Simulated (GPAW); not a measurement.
# Band structure of CdSe

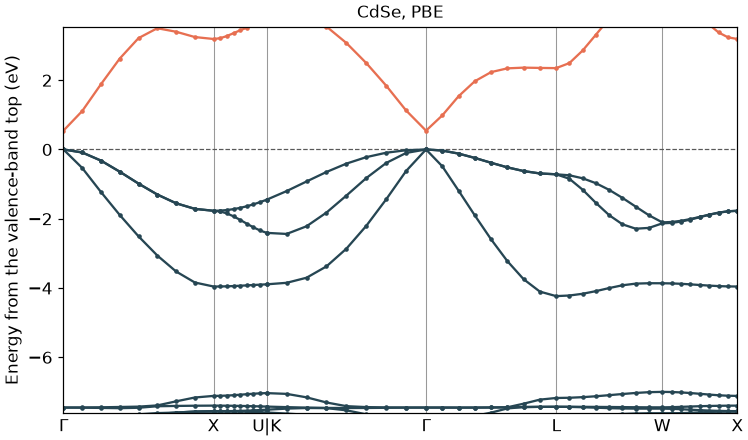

CdSe in the cubic space group F4̄3m; a = 6.141 Å. The bands below were computed with PBE in GPAW (a plane-wave cutoff of 450 eV). Dots are the computed points. Zero is the top of the valence band.

Both band edges lie at Γ on this path. The smallest gap on the path, 0.54 eV, is a vertical one to within 0.01 eV. The uppermost set of filled bands, three in number, spans 4.2 eV on these lines. PBE as a rule gives too small a gap, so the measured one is probably larger. The run leaves out spin–orbit coupling, which splits some of these bands by up to a few tenths of an eV.

| point | highest filled (eV) | lowest empty (eV) | difference (eV) |
| --- | --- | --- | --- |
| Γ | 0.00 | 0.54 | 0.54 |
| X | −1.77 | 3.19 | 4.96 |
| U | −1.45 | 3.71 | 5.16 |
| K | −1.45 | 3.71 | 5.16 |
| L | −0.72 | 2.35 | 3.06 |
| W | −2.11 | 4.90 | 7.01 |

Some of these levels lie outside the frame of the plot.

Wall times in the study that this comes from, which may hold more runs than are used here (GPAW, PBE, CdSe, 2 atoms, cutoff 450 eV), all on 8 MPI ranks of AMD EPYC 9R45 (Zen 5), shared host:

| run | k-mesh | wall time |
| --- | --- | --- |
| SCF | 6×6×6 | 3.9 s |
| bands | – | 4.3 s |

Each time is that of one step. Some steps read the files of earlier runs, which need not all be listed here.
